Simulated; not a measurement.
# SnO2 (P4_2/mnm): V_Sn, q = 0, part 2 of 2

Wanted: the geometry of V_Sn at charge 0 in SnO2 (P4_2/mnm), and the states that it brings. We take a cell of 72 host atoms with 1 Sn taken out.

Plane-wave PAW DFT, PBEsol; relaxation and single points of a defect supercell.

So far: Starting point; Relaxation, PBEsol.

**2. Relaxation, PBEsol (continued)**

Level of this step: plane-wave PAW DFT, PBEsol; relaxation of all atoms of a defect supercell; PAW set soft_1.

Step by step:

```tsv
step	energy less that of the first step (eV)	largest force component (eV/Å)
1	0.0000	2.3778
2	-1.5807	0.9036
3	-1.8808	0.1917
4	-1.8967	0.1031
5	-1.9127	0.0526
6	-1.9150	0.0218
7	-1.9153	0.0192
```

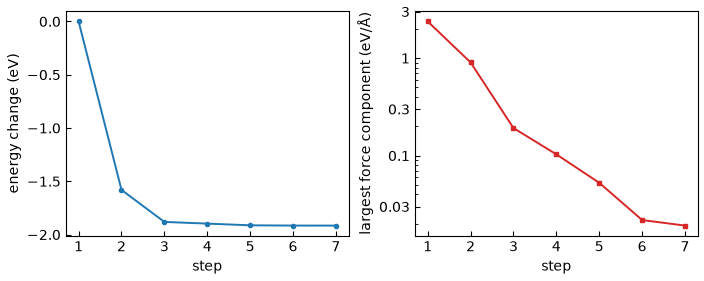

Energy and largest force along the relaxation.

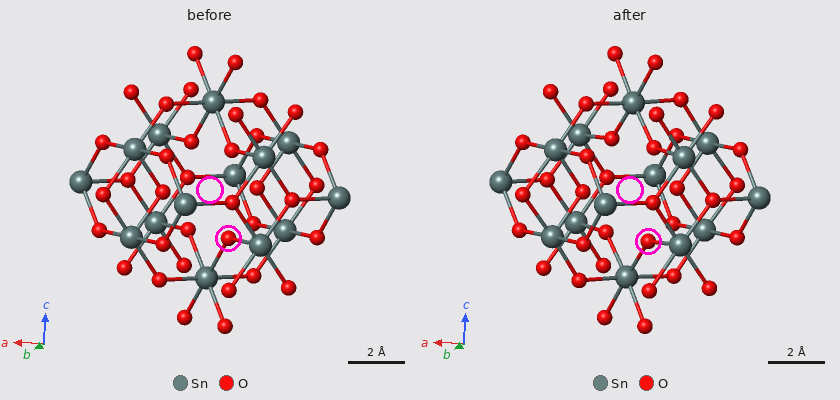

Before and after: the atoms that start within 5 Å of the centre. O28, which moves most, is ringed if it is among them. A ring with no atom in it marks the empty centre.

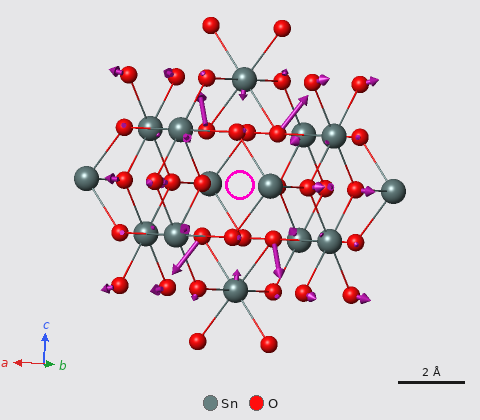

Displacements in the relaxation from the typed sites near the centre, exaggerated, the mean shift taken out; the longest in the cell stands for 0.13 Å. A ring marks the centre wherever it is empty.

The atoms that moved most (Å, from the sites as typed, ahead of the random displacement, the mean shift of all atoms taken out):

```tsv
atom	dx	dy	dz	length
O28	-0.008	0.075	-0.103	0.127
O34	-0.074	0.010	0.103	0.127
O53	0.008	-0.075	0.103	0.127
O47	0.073	-0.010	-0.103	0.127
O45	0.030	-0.037	-0.010	0.049
O24	-0.030	0.037	0.010	0.049
O42	0.037	-0.029	0.010	0.048
O27	-0.037	0.029	-0.010	0.048
```

The largest force component ends at 0.0192 eV/Å, within the tolerance of 0.02 eV/Å. The energy fell by 1.92 eV, counted from the randomly displaced start.

The atoms nearest to the centre after the run:

```tsv
atom	distance (Å)
O18	2.063
O68	2.065
O34	2.184
O53	2.185
O28	2.189
O47	2.191
Sn56	3.175
Sn62	3.182
```

**3. Single point**

Defect states can disperse in a cell of this size, so the energy is taken again at a 2×2×2 shifted mesh, on the relaxed structure. This run also reports how far each state near the gap is spread.

The sampling is now a 2×2×2 shifted mesh.

The input, q0.point/input.yaml:

```yaml
crystal:
  checkpoint: "../q0.relax_smeared.run"
  host: checkpoint
basis:
  ecutwfc: 420
  xc_grid: 2
hamiltonian:
  xc: pbesol
  pseudopotentials: { kind: paw, paw: { folder: soft_1 }, xc_functional: pbe }
kpoints:
  mp_grid: { grid: [2, 2, 2], shift: [0.5, 0.5, 0.5] }
scf:
  occupations: { method: fermi_dirac, width: 0.01 }
  max_iter: 80
output:
  forces: true
  eigenvalues: true
  charged_corrections:
    epsilon: [4.6, 4.6, 4.91]
    static_epsilon: [13.48, 13.48, 10.41]
    defect_position: [0.5, 0.5, 0.666667]
  eigenstates: { localisation: true }
  populations: true
  band_densities: [{ bands: [v1, v1] }, { bands: [c1, c1] }]
  write_density: true
  write_potential: true
  volumetric_format: npy
  elf: true
checkpoint:
  read: "../q0.relax_smeared.run"
  write: "../q0.point.run"
  compress: false
  write_wavefunctions: false
  write_every: 100000
```

Run with:

```console
dft run input.yaml --threads 4 --pin off --max-ram 15073MiB --backend cpu --events-out ev --progress --plain --runs-dir out
```

Numbers of over 12 decimals in the logs are rounded to 6 here.

Log:

```text
[...]
crystal.checkpoint: the structure is that of <dir>, a `relax` run, at its step 7: its result, under pbesol at a charge of 0 e; 71 atoms read, 0 with a starting moment; crystal.structure_sha256 for this input is
[...]
Crystal: 71 atoms, lattice volume = 876.309 Å³
Basis set: ecut = 420 eV, 17113 PW (Γ), exchange–correlation on 128×128×144 points (8 copies of the dense FFT grid, shifted against one another)
Bands: 376, of which v1, the nominal top of the filled ones, is band 305 counted from 1 (304 counted from 0)
Symmetry: 1 space group operations
[...]
k-points: 4 of 8 (time reversal used)
[...]
Stability of the state it starts from, as read at its close in the unpolarized treatment: not read negative (Ritz values of 1 − χ₀K, real part plus size of imaginary part, from 1.1 to 1.2, by its mixing steps under no symmetry)
[...]
iter 1 solved again at ethr=9.02e-6 eV; its pass at ethr=3.10e-3 eV (dr2=5.50e-2 eV) is discarded
[...]
SCF iter  16: F=-163755.770623 eV  HF=-163755.770623 eV  |F-HF|=6.55e-8  |Δ(HF+E_count)|=   1.05e-9  Δρ=2.10e-6  dr2=7.11e-8  ethr=1.64e-11  ⟨swp⟩=10.0  Hψ=8391  notcnv=0
SCF 1 converged in 16 iterations: F = -163755.770623 eV  dr2 = 7.11e-8
[...]
SCF converged after 16 iterations
Free energy (F): -163755.770623 eV
[...]
Internal energy: -163755.743863 eV  (E = F + TS)
E sigma→0 (E₀):  -163755.757243 eV
Entropy (-TS):   -0.026759 eV (-0.377 meV/atom)
Fermi energy:    8.298115 eV
[...]
--- Forces (eV/Å), atoms counted from 1 ---
  atom   1  Sn    -0.00014783     0.00571778    -0.05506079
  atom   2  Sn     0.00559670     0.01017630     0.01163476
  [... 15 atoms left out ...]
  atom  18  O     -0.01738462    -0.01766826    -0.02826730
  [... 9 atoms left out ...]
  atom  28  O     -0.04763023    -0.02894289    -0.00323408
  [... 4 atoms left out ...]
  atom  33  O      0.00496094     0.00460036     0.00357392
  atom  34  O      0.02731952     0.04779959     0.00249200
  [... 1 atom left out ...]
  atom  36  O     -0.00447889    -0.00465341    -0.00267450
  [... 10 atoms left out ...]
  atom  47  O     -0.02604979    -0.04792700    -0.00428443
  [... 5 atoms left out ...]
  atom  53  O      0.04793827     0.02890168     0.00549028
  [... 2 atoms left out ...]
  atom  56  Sn    -0.03564106    -0.03501775     0.00250414
  [... 5 atoms left out ...]
  atom  62  Sn     0.03568420     0.03525541    -0.00380715
  [... 5 atoms left out ...]
  atom  68  O      0.01737722     0.01816183     0.02872690
  [... 3 atoms left out ...]
  max |Σ_I F_I| component: 6.24e-6 eV/Å
--- Band table (eV) ---
[...]
[... further k-points left out ...]
--- Löwdin populations: 71 sites ---
  site symbol       q [e]
     0     Sn     12.2838
     1     Sn     12.2854
  [... 15 atoms left out ...]
    17      O      6.6155
  [... 9 atoms left out ...]
    27      O      6.6390
  [... 4 atoms left out ...]
    32      O      6.7780
    33      O      6.6388
  [... 1 atom left out ...]
    35      O      6.7781
  [... 10 atoms left out ...]
    46      O      6.6388
  [... 5 atoms left out ...]
    52      O      6.6389
  [... 2 atoms left out ...]
    55     Sn     12.2698
  [... 5 atoms left out ...]
    61     Sn     12.2698
  [... 5 atoms left out ...]
    67      O      6.6155
  [... 3 atoms left out ...]
  spilling = 0.004876 (of n_electrons = 610.000000)
--- Band densities, each state counted as filled ---
  window                                       electrons  max residual (eV)  cut levels
  bands: [v1, v1]                               2.000000             2.8e-9           0
  bands: [c1, c1]                               2.000000             9.7e-9           0
```

It took 2.1 min on 4 threads of Arm Neoverse V2, shared host; peak memory 5.6 GiB; 8.2 min of CPU time.

Under PBEsol at a 2×2×2 shifted mesh the largest force component on this structure is 0.06 eV/Å.

From eigenstates.tsv, first k-point; energies on the run's zero. The participation number counts the atoms that a state is spread over, of 71; bands count from 0.

```tsv
spin	band	energy (eV)	occupation	participation	largest share on	share
both	300	8.110	2.00	26.8	O34	0.08
both	301	8.166	2.00	12.8	O18	0.16
both	302	8.249	1.99	12.5	O53	0.13
both	303	8.262	1.95	13.6	O47	0.13
both	304	8.279	1.74	14.7	O18	0.11
both	305	8.314	0.33	10.5	O18	0.14
both	306	8.474	0.00	26.1	O28	0.08
both	307	10.791	0.00	68.5	O18	0.02
both	308	12.160	0.00	48.3	Sn20	0.04
both	309	12.336	0.00	52.2	Sn14	0.04
both	310	12.449	0.00	58.2	Sn7	0.04
```

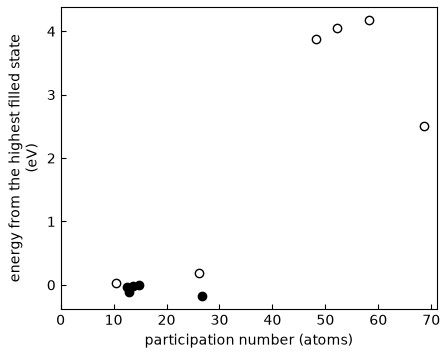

States next to the filling edge at the first k-point: energy against spread. Filled marks are occupied, open marks empty.

Löwdin populations of the atoms near the centre, and their excess over far atoms of the same element, which can also hold differences between inequivalent host sites (the log counts sites from 0):

```tsv
atom	distance from the centre (Å)	electrons	excess
O18	2.06	6.616	-0.166
O68	2.07	6.616	-0.166
O34	2.18	6.639	-0.143
O53	2.19	6.639	-0.143
O28	2.19	6.639	-0.142
O47	2.19	6.639	-0.143
Sn56	3.17	12.270	-0.013
Sn62	3.18	12.270	-0.013
```

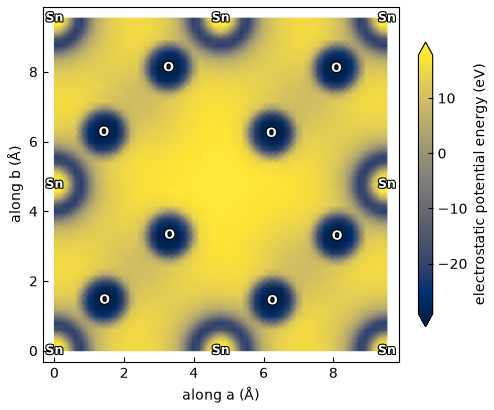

Electrostatic potential energy in the ab plane at fractional z = 0.667, through the centre, with atoms of Sn and O within 0.45 Å of it. With pseudopotentials it is smooth inside the atoms' cores, unlike the true potential.

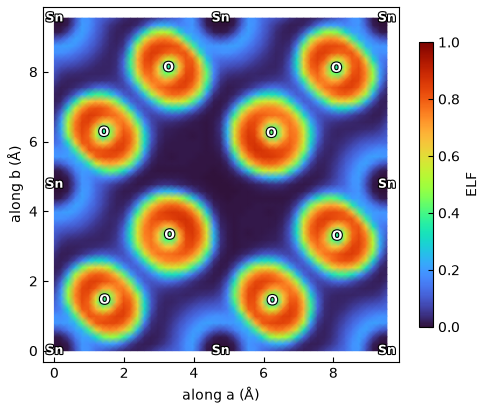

ELF in the ab plane at fractional z = 0.667, through the centre, with atoms of Sn and O within 0.45 Å of it. It is the smooth field of the valence electrons, not physical close to the nuclei.

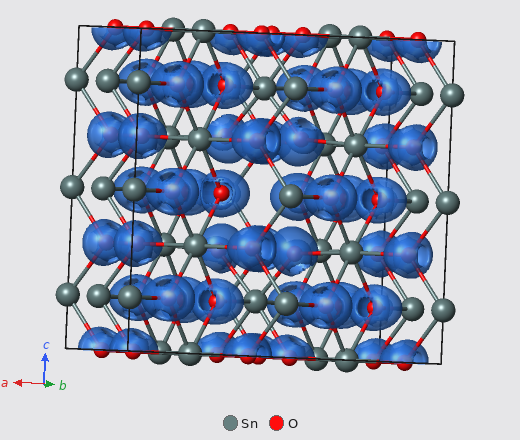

Surface of ELF = 0.79.

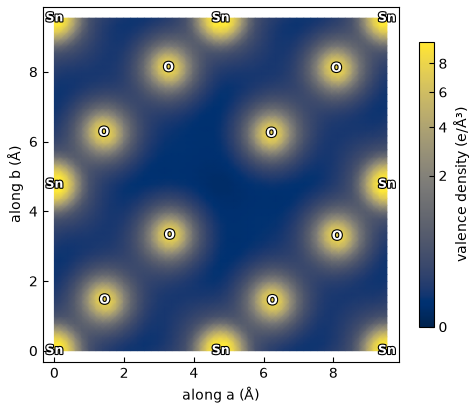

Valence density in the ab plane at fractional z = 0.667, through the centre, with atoms of Sn and O within 0.45 Å of it. It is the smooth field of the valence electrons, not physical close to the nuclei. The colour scale is stretched toward low values.

**4. Results**

| Quantity | Value |
| --- | --- |
| charge | 0 |
| total moment | none, the run has no spin polarisation |
| energy over the lowest state of this charge, uncorrected | 0.33 eV |
| energy gained in the first finished relaxation of this state as set up | 1.92 eV, from the randomly displaced start |
| largest displacement from the ideal sites | 0.13 Å |
| atoms nearest to the centre | O 2.06, O 2.07, O 2.18, O 2.19, O 2.19, O 2.19 Å |
| states at the filling edge | filled in part |

In words: At charge 0 the cell relaxes by 1.92 eV from its start (a figure that depends in part on that start) in its first finished relaxation; after the last one (PBEsol) atoms stand up to 0.13 Å from the ideal sites. Another run of this charge, with another spin or start, lies 0.33 eV lower under PBEsol at a 2×2×2 shifted mesh, so this is not the ground state. The energy fell by 1.915 eV from the randomly displaced start; against the sites as typed, O28 ends farthest off, by 0.13 Å, once the mean shift is taken out. Under PBEsol at a 2×2×2 shifted mesh, some levels at the filling edge are filled in part, under a smearing of 0.01 eV. Fixed occupations did not converge here, and a width of 0.01 eV did. Limits: PBEsol makes the gap too small and tends to spread out bound carriers; spin–orbit coupling, which can matter with heavy atoms, is left out.

[Logs are printed without paths, hosts, clocks, repeated set-up lines and the standing remarks that a program may print on its own settings, such as how far it seeks lower states.]

[Hosts, paths, dates, database ids (printed as entryN), source tags and the programs' standing remarks are cut or masked in the printed files.]

[A defect's name tells the site on which it was built; relaxed atoms can leave that site.]

[For some hosts the program warned that the k-mesh of the response run may be too coarse for force constants and the static dielectric constant; such warnings are not shown here.]
